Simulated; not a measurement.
# Charge state −1 of V_N in GaN (F-43m), part 2 of 2

One charge state (−1) of a vacancy in GaN (F-43m), run in a cell of 54 host atoms with 1 N taken out.

Plane-wave PAW DFT, r2SCAN and PBEsol; relaxation and single points of a defect supercell at fixed charge in a uniform background.

So far: Starting point; Relaxation, r2SCAN.

### 2. Relaxation, r2SCAN (continued)

Level of this step: plane-wave PAW DFT, r2SCAN; relaxation of all atoms of a defect supercell at fixed charge in a uniform background; PAW set soft_1.

Step by step:

| step | energy less that of the first step (eV) | largest force component (eV/Å) |
| --- | --- | --- |
| 1 | 0.0000 | 1.5682 |
| 2 | -1.1534 | 0.8866 |
| 3 | -1.5331 | 0.0932 |
| 4 | -1.5161 | 0.2426 |
| 5 | -1.5343 | 0.0804 |
| 6 | -1.5321 | 0.0844 |
| 7 | -1.5375 | 0.0192 |
| 8 | -1.5378 | 0.0288 |
| 9 | -1.5384 | 0.0352 |
| 10 | -1.5430 | 0.0636 |
| 11 | -1.5648 | 0.1456 |
| 12 | -1.6490 | 0.3216 |
| 13 | -1.6717 | 0.4410 |
| 14 | -1.7791 | 0.1405 |
| 15 | -1.7882 | 0.0319 |
| 16 | -1.7886 | 0.0161 |

Relaxation steps 4, 6 were tried and not accepted.

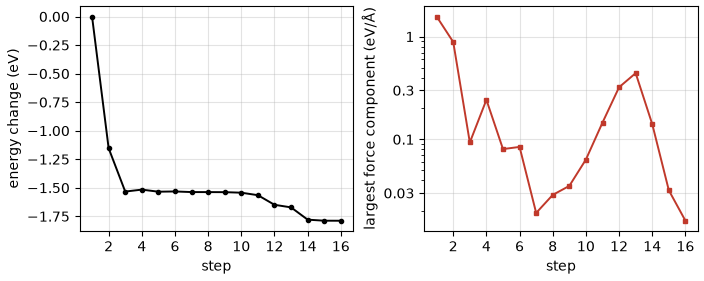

Energy and largest force along the relaxation.

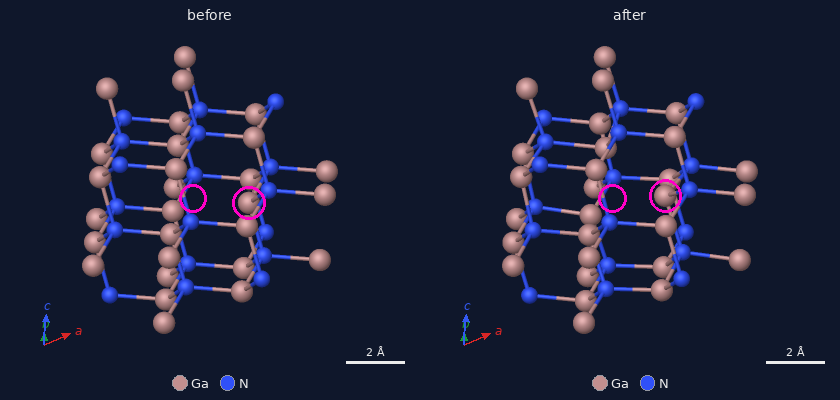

Before and after: the atoms that start within 5 Å of the centre. Ga44, which moves most, is ringed if it is among them. A ring with no atom in it marks the empty centre.

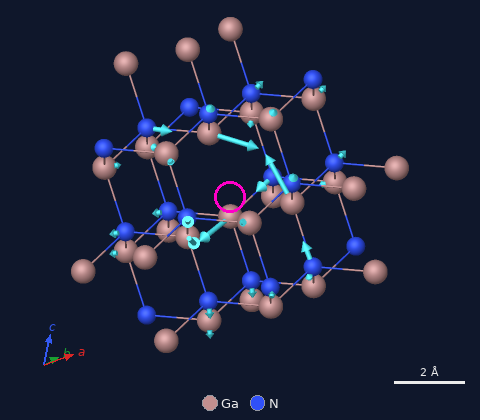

Displacements in the relaxation from the typed sites near the centre, exaggerated, the mean shift taken out; the longest in the cell stands for 0.28 Å. A ring marks the centre wherever it is empty.

The atoms that moved most (Å, from the sites as typed, ahead of the random displacement, the mean shift of all atoms taken out):

| atom | dx | dy | dz | length |
| --- | --- | --- | --- | --- |
| Ga44 | 0.183 | 0.111 | -0.182 | 0.281 |
| Ga32 | -0.181 | -0.109 | -0.184 | 0.280 |
| Ga28 | -0.180 | 0.110 | 0.184 | 0.280 |
| Ga27 | 0.180 | -0.114 | 0.181 | 0.279 |
| N43 | 0.076 | 0.066 | -0.076 | 0.126 |
| N12 | -0.076 | 0.066 | 0.075 | 0.125 |
| N22 | 0.075 | -0.066 | 0.075 | 0.125 |
| N33 | -0.075 | -0.065 | -0.075 | 0.124 |

The largest force component ends at 0.0161 eV/Å, within the tolerance of 0.02 eV/Å. The energy fell by 1.79 eV, counted from the randomly displaced start.

The atoms nearest to the centre after the run:

| atom | distance (Å) |
| --- | --- |
| Ga27 | 1.816 |
| Ga32 | 1.816 |
| Ga44 | 1.819 |
| Ga28 | 1.819 |
| N22 | 3.071 |
| N43 | 3.074 |
| N12 | 3.075 |
| N33 | 3.080 |

### 3. Levels and charges at this geometry

This run also reports how far each state near the gap is spread.

The input, qm1.point/input.yaml:

```yaml
crystal:
  checkpoint: "../qm1.relax.run"
  host: checkpoint
total_charge: -1
basis:
  ecutwfc: 500
  xc_grid: 2
hamiltonian:
  xc: r2scan
  pseudopotentials: { kind: paw, paw: { folder: soft_1 } }
kpoints:
  mp_grid: { grid: [2, 2, 2], shift: [0.5, 0.5, 0.5] }
scf:
  occupations: { method: fixed }
  max_iter: 60
output:
  forces: true
  eigenvalues: true
  charged_corrections:
    epsilon: 6.0
    static_epsilon: 10.56
    defect_position: [0.416667, 0.416667, 0.416667]
  eigenstates: { localisation: true }
  populations: true
  band_densities: [{ bands: [v1, v1] }, { bands: [c1, c1] }]
  write_density: true
  write_potential: true
  volumetric_format: npy
checkpoint:
  read: "../qm1.relax.run"
  write: "../qm1.point.run"
  compress: false
  write_wavefunctions: false
  write_every: 100000
```

On the command line:

```bash
$ dft run input.yaml --threads 4 --pin off --max-ram 15073MiB --backend cpu --events-out ev --progress --plain --runs-dir out
```

Numbers of over 12 decimals in the logs are rounded to 6 here.

Output:

```text
[...]
crystal.checkpoint: the structure is that of <dir>, a `relax` run, at its step 16: its result, under r2scan at a charge of -1 e; 53 atoms read, 0 with a starting moment; crystal.structure_sha256 for this input is
[...]
Crystal: 53 atoms, lattice volume = 614.353 Å³
Basis set: ecut = 500 eV, 15593 PW (Γ), exchange–correlation on 144×144×144 points (8 copies of the dense FFT grid, shifted against one another)
Bands: 294, of which v1, the nominal top of the filled ones, is band 241 counted from 1 (240 counted from 0)
Symmetry: 1 space group operations
[...]
k-points: 4 of 8 (time reversal used)
[...]
Stability of the state it starts from, as read at its close in the unpolarized treatment: not read negative (Ritz values of 1 − χ₀K, real part plus size of imaginary part, from 1.0 to 1.6, by its mixing steps under no symmetry)
[...]
SCF iter   1: F=—  HF=-112361.350192 eV  |F-HF|=—  |Δ(HF+E_count)|=         —  Δρ=1.03e-6  dr2=5.70e-9  dr2_τ=4.11e-10  ethr=3.74e-12  ⟨swp⟩=3.0  Hψ=2900  notcnv=0
[...]
SCF iter   2: F=-112361.350192 eV  HF=-112361.350192 eV  |F-HF|=1.76e-9  |Δ(HF+E_count)|=   3.11e-9  Δρ=6.93e-7  dr2=2.70e-9  dr2_τ=4.14e-11  ethr=1.18e-12  ⟨swp⟩=6.0  Hψ=5512  notcnv=0
SCF 1 converged in 2 iterations: F = -112361.350192 eV  dr2 = 2.70e-9
[...]
SCF converged after 2 iterations
Free energy (F): -112361.350192 eV
[...]
Internal energy: -112361.350192 eV  (E = F + TS)
E sigma→0 (E₀):  -112361.350192 eV
Fermi energy:    11.526568 eV
[...]
--- Forces (eV/Å), atoms counted from 1 ---
  atom   1  Ga    -0.00097649     0.00075101     0.00127894
  atom   2  N      0.00326010     0.00034332    -0.00214468
  [... 7 atoms left out ...]
  atom  10  N      0.00345812     0.00038164     0.00402805
  [... 1 atom left out ...]
  atom  12  N      0.01550805    -0.00298607    -0.00476906
  [... 9 atoms left out ...]
  atom  22  N     -0.00090605    -0.00029216     0.00577271
  [... 3 atoms left out ...]
  atom  26  N      0.01084146     0.00744663    -0.00417101
  atom  27  Ga     0.00276654     0.00611128    -0.01146278
  atom  28  Ga    -0.00883665     0.00141030    -0.01616833
  [... 3 atoms left out ...]
  atom  32  Ga    -0.00973471    -0.00198685     0.01417528
  atom  33  N      0.00331267     0.00058267    -0.00467547
  [... 9 atoms left out ...]
  atom  43  N     -0.01160246    -0.00478171     0.00610562
  atom  44  Ga    -0.00000980    -0.00167311     0.01461568
  [... 9 atoms left out ...]
  max |Σ_I F_I| component: 1.36e-3 eV/Å
--- Charged-cell corrections in eV (Makov–Payne, q = -1.000 e, ε = 6.000 of the electrons, 10.560 with the ions) ---
[...]
E_corr1          = +0.407697  (monopole, q²α_M/2εL)
  F Makov-Payne    = n/a  (the rows are of the electrons' constant alone; dft place-levels tells what screens the charge)
[...]
--- Band table (eV) ---
[...]
[... further k-points left out ...]
--- Löwdin populations: 53 sites ---
  site symbol       q [e]
     0     Ga     12.1779
     1      N      5.8149
  [... 7 atoms left out ...]
     9      N      5.8147
  [... 1 atom left out ...]
    11      N      5.7885
  [... 9 atoms left out ...]
    21      N      5.7881
  [... 3 atoms left out ...]
    25      N      5.8148
    26     Ga     12.4793
    27     Ga     12.4830
  [... 3 atoms left out ...]
    31     Ga     12.4841
    32      N      5.7884
  [... 9 atoms left out ...]
    42      N      5.7885
    43     Ga     12.4834
  [... 9 atoms left out ...]
  spilling = 0.001681 (of n_electrons = 482.000000)
--- Band densities, each state counted as filled ---
  window                                       electrons  max residual (eV)  cut levels
  bands: [v1, v1]                               2.000000             1.5e-9           0
  bands: [c1, c1]                               2.000000             2.0e-5           0
```

It took 30 s on 4 threads of Intel Xeon 6975P-C (Granite Rapids), shared host; peak memory 4.2 GiB.

From eigenstates.tsv, first k-point; energies on the run's zero. The participation number counts the atoms that a state is spread over, of 53; bands count from 0.

| spin | band | energy (eV) | occupation | participation | largest share on | share |
| --- | --- | --- | --- | --- | --- | --- |
| both | 235 | 8.725 | 2.00 | 35.8 | N22 | 0.05 |
| both | 236 | 8.734 | 2.00 | 30.3 | N53 | 0.07 |
| both | 237 | 8.777 | 2.00 | 29.2 | N22 | 0.06 |
| both | 238 | 9.136 | 2.00 | 31.0 | N33 | 0.05 |
| both | 239 | 9.148 | 2.00 | 31.7 | N6 | 0.05 |
| both | 240 | 11.527 | 2.00 | 12.8 | Ga27 | 0.16 |
| both | 241 | 12.330 | 0.00 | 46.2 | Ga32 | 0.06 |
| both | 242 | 12.997 | 0.00 | 17.7 | Ga32 | 0.14 |
| both | 243 | 13.243 | 0.00 | 11.8 | Ga28 | 0.17 |
| both | 244 | 13.570 | 0.00 | 36.0 | Ga44 | 0.07 |
| both | 245 | 14.021 | 0.00 | 47.9 | Ga52 | 0.04 |

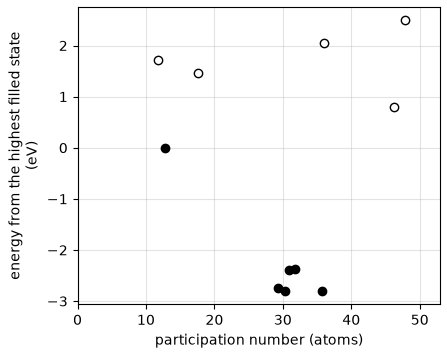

States next to the filling edge at the first k-point: energy against spread. Filled marks are occupied, open marks empty.

Under r2SCAN at the first k-point of a 2×2×2 shifted mesh, the highest filled state is spread over 13 of 53 atoms, and the lowest empty one, 0.80 eV above it, is spread over 46 of 53 atoms.

Löwdin populations of the atoms near the centre, and their excess over far atoms of the same element, which can also hold differences between inequivalent host sites (the log counts sites from 0):

| atom | distance from the centre (Å) | electrons | excess |
| --- | --- | --- | --- |
| Ga27 | 1.82 | 12.479 | 0.299 |
| Ga32 | 1.82 | 12.484 | 0.304 |
| Ga44 | 1.82 | 12.483 | 0.303 |
| Ga28 | 1.82 | 12.483 | 0.303 |
| N22 | 3.07 | 5.788 | -0.027 |
| N43 | 3.07 | 5.788 | -0.026 |
| N12 | 3.08 | 5.789 | -0.026 |
| N33 | 3.08 | 5.788 | -0.027 |

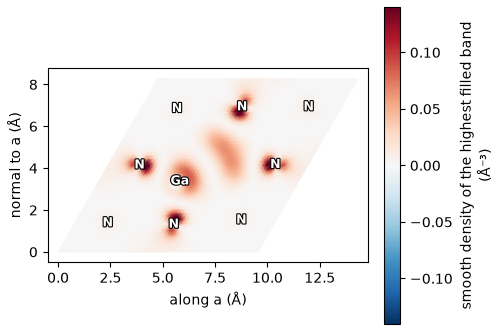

Smooth density of the highest filled band in the ac plane at fractional y = 0.417, through the centre, with atoms of N and Ga within 0.45 Å of it.

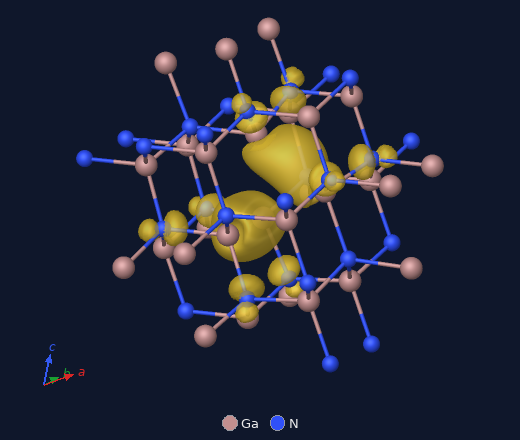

Surfaces of smooth density of the highest filled band = ±0.033 Å⁻³, which hold about 50 % of the integral of its size. The two colours are the two signs. Atoms within 5.5 Å of the centre are drawn.

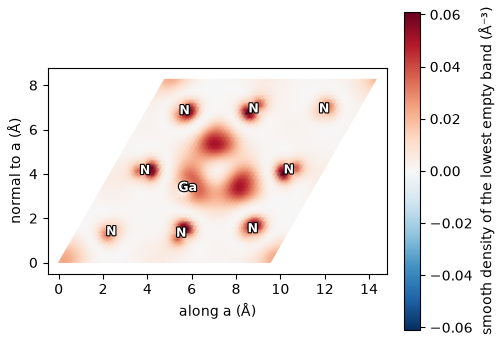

Smooth density of the lowest empty band in the ac plane at fractional y = 0.417, through the centre, with atoms of N and Ga within 0.45 Å of it.

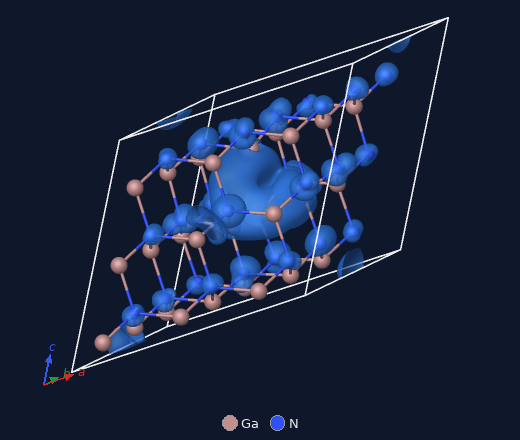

Surfaces of smooth density of the lowest empty band = ±0.011 Å⁻³, which hold about 50 % of the integral of its size. The two colours are the two signs.

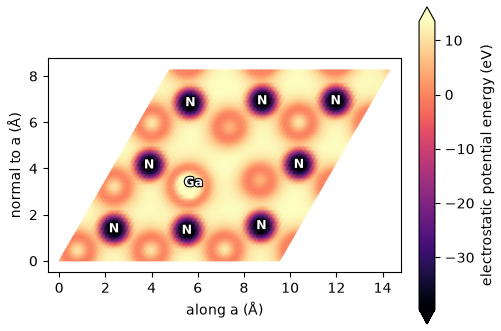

Electrostatic potential energy in the ac plane at fractional y = 0.417, through the centre, with atoms of N and Ga within 0.45 Å of it. With pseudopotentials it is smooth inside the atoms' cores, unlike the true potential.

### 4. Single point on the relaxed structure, PBEsol

PBEsol on the same structure is run to see how far the result rests on the functional, though not on the errors that semilocal functionals share.

The input, qm1.pbesol/input.yaml:

```yaml
crystal:
  checkpoint: "../qm1.relax.run"
  host: checkpoint
total_charge: -1
basis:
  ecutwfc: 420
  xc_grid: 2
hamiltonian:
  xc: pbesol
  pseudopotentials: { kind: paw, paw: { folder: soft_1 }, xc_functional: pbe }
kpoints:
  mp_grid: { grid: [2, 2, 2], shift: [0.5, 0.5, 0.5] }
scf:
  occupations: { method: fermi_dirac, width: 0.01 }
  max_iter: 60
output:
  forces: true
  eigenvalues: true
  charged_corrections:
    epsilon: 6.0
    static_epsilon: 10.56
    defect_position: [0.416667, 0.416667, 0.416667]
checkpoint:
  write: "../qm1.pbesol.run"
  compress: false
  write_wavefunctions: false
  write_every: 100000
```

Output:

```text
[...]
Crystal: 53 atoms, lattice volume = 614.353 Å³
Basis set: ecut = 420 eV, 12039 PW (Γ), exchange–correlation on 128×128×128 points (8 copies of the dense FFT grid, shifted against one another)
Bands: 294, of which v1, the nominal top of the filled ones, is band 241 counted from 1 (240 counted from 0)
Symmetry: 1 space group operations
[...]
k-points: 4 of 8 (time reversal used)
[...]
SCF iter   1: F=—  HF=-110935.736869 eV  |F-HF|=—  |Δ(HF+E_count)|=         —  Δρ=9.37e-2  dr2=5.03e1  ethr=3.10e-3  ⟨swp⟩=5.5  Hψ=3850  notcnv=0  defer=15
[...]
SCF iter   5: F=—  HF=-110922.668488 eV  |F-HF|=—  |Δ(HF+E_count)|=   1.18e-2  Δρ=1.00e-3  dr2=7.17e-3  ethr=7.13e-6  ⟨swp⟩=2.5  Hψ=1958  notcnv=0  defer=140
[...]
--- Forces (eV/Å), atoms counted from 1 ---
  atom   1  Ga    -0.00263005    -0.00762304    -0.00046917
  atom   2  N      0.00140035     0.01130835    -0.00372759
  [... 7 atoms left out ...]
  atom  10  N      0.01047009     0.02372212     0.04920354
  [... 1 atom left out ...]
  atom  12  N      0.00228991     0.03081509     0.00763339
  [... 9 atoms left out ...]
  atom  22  N      0.01732000    -0.03395768     0.02341482
  [... 3 atoms left out ...]
  atom  26  N      0.05509998     0.02976189     0.00330646
  atom  27  Ga    -0.06625600     0.12307469    -0.07896392
  atom  28  Ga     0.06116119    -0.12449441    -0.08012002
  [... 3 atoms left out ...]
  atom  32  Ga     0.05719275     0.12435160     0.07925443
  atom  33  N     -0.01237014    -0.03113577    -0.01957848
  [... 9 atoms left out ...]
  atom  43  N      0.00147762     0.02919405    -0.00646194
  atom  44  Ga    -0.06528923    -0.12744512     0.08256067
  [... 9 atoms left out ...]
  max |Σ_I F_I| component: 3.37e-6 eV/Å
[...]
E_corr1          = +0.407697  (monopole, q²α_M/2εL)
[...]
--- Band table (eV) ---
[...]
[... further k-points left out ...]
[key lines of the parts left out:]
SCF converged after 10 iterations
Free energy (F): -110922.668829 eV
Fermi energy:    11.741767 eV
```

Wall time 35 s (4 threads); peak memory 3.3 GiB; 2.1 min of CPU time.

Reading the cycles: dr2 is the Hartree energy of the density residual (eV), the measure of convergence; HF is the Harris–Foulkes estimate of the energy, which meets the free energy F at convergence.

Under PBEsol at a 2×2×2 shifted mesh the largest force component on this structure is 0.13 eV/Å, so it isn't at rest in these settings. Filled and empty levels lie 0.60 eV apart, against 0.80 eV under r2SCAN at the same k-points.

From the caveats of place-levels on the r2SCAN run of this state at a 2×2×2 shifted mesh, each cut to its opening words:

- charge −1: a band-filling correction moves a carrier to the host's band edge, which changes its energy by -0.053 eV

### 5. What came out

```
charge                                                                 : −1
total moment                                                           : none, the run has no spin polarisation
energy gained in the first finished relaxation of this state as set up : 1.79 eV, from the randomly displaced start
largest displacement from the ideal sites (r2SCAN)                     : 0.28 Å
atoms nearest to the centre (r2SCAN)                                   : Ga 1.82, Ga 1.82, Ga 1.82, Ga 1.82, N 3.07, N 3.07, N 3.08, N 3.08 Å
highest filled state at the first k-point                              : spread over 13 of 53 atoms
lowest empty state at the first k-point                                : 0.80 eV above it, spread over 46 of 53 atoms
```

At charge −1 the cell relaxes by 1.79 eV from its start (a figure that depends in part on that start) in its first finished relaxation; after the last one (r2SCAN) atoms stand up to 0.28 Å from the ideal sites; at the first k-point the highest filled state is spread over 13 of 53 atoms and the lowest empty one lies 0.80 eV above it. place-levels (r2SCAN) holds charge −1 at 0 μB (lowest) and 2 μB (0.35 eV over the lowest), and puts (0/−1) at 2.64 eV (with band filling) above the valence top, with a gap of 2.17 eV. The energy fell by 1.789 eV from the randomly displaced start; against the sites as typed, Ga44 ends farthest off, by 0.28 Å, once the mean shift is taken out. Against a neutral run at the same places, place-levels reads the difference in charge as narrow (1.15 Å where it is widest against the cell, wide from 1.35 Å); the carrier so read can be that of either run. Under r2SCAN at a 2×2×2 shifted mesh, the place-levels run that reads this state adds a band-filling term of -0.05 eV, which it does where it finds carriers beyond a band edge of the host. Under PBEsol at a 2×2×2 shifted mesh, the place-levels run that reads this state adds a band-filling term of -0.31 eV, which it does where it finds carriers beyond a band edge of the host. Keep in mind: r2SCAN makes the gap too small and tends to spread out bound carriers.

[Logs are printed without paths, hosts, clocks, repeated set-up lines and the standing remarks that a program may print on its own settings, such as how far it seeks lower states.]

[Hosts, paths, dates, database ids (printed as entryN), source tags and the programs' standing remarks are cut or masked in the printed files.]

[A defect's name tells the site on which it was built; relaxed atoms can leave that site.]

[For some hosts the program warned that the k-mesh of the response run may be too coarse for force constants and the static dielectric constant; such warnings are not shown here.]
